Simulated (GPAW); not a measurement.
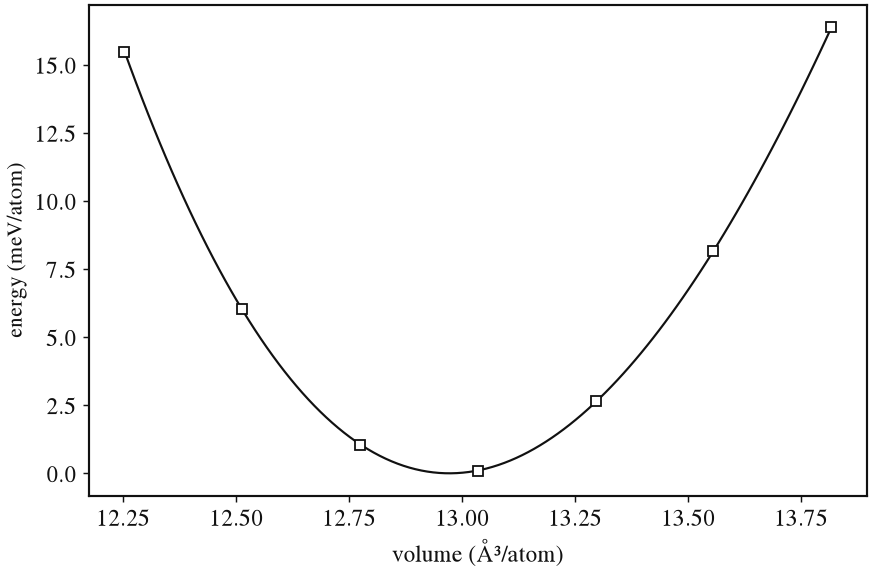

The plot gives the computed energy against volume.

Calculation (GPAW 26.7.0): PAW DFT in plane waves, on a grid or in atomic orbitals, no spin polarisation; energies at scaled volumes of the given cell, shape and fractions fixed, counted from the fit's minimum, third-order Birch-Murnaghan fit. Level: PBEsol.

**For which of these solids was it computed?**
A. PbF₂, Fm-3m (No. 225)
B. CdF₂, Fm-3m (No. 225)
C. CdGeAs₂, I-42d (No. 122)

B, CdF₂: energy from 0.07 meV/atom to 16.38 meV/atom, V0 12.97 Å³/atom, B0 110 GPa. The others give: CdGeAs₂, energy from 0.42 meV/atom to 21.66 meV/atom, V0 25.03 Å³/atom, B0 61.3 GPa; PbF₂, energy from 0.07 meV/atom to 21.40 meV/atom, V0 17.06 Å³/atom, B0 75.4 GPa.

For CdGeAs₂, limits of the calculation: shape and atomic fractions are frozen while scaling, which makes layered, chain and framework solids too stiff.

For PbF₂, limits of the calculation: spin-orbit coupling left out, heavy elements.

Run times: 3 timed runs behind this (PBEsol equation of state; inputs of 3 to 8 atoms) needed 3.3 to 12 min of wall time each, on one thread of Arm Neoverse V2. The hosts were shared with other jobs, which can slow a run.
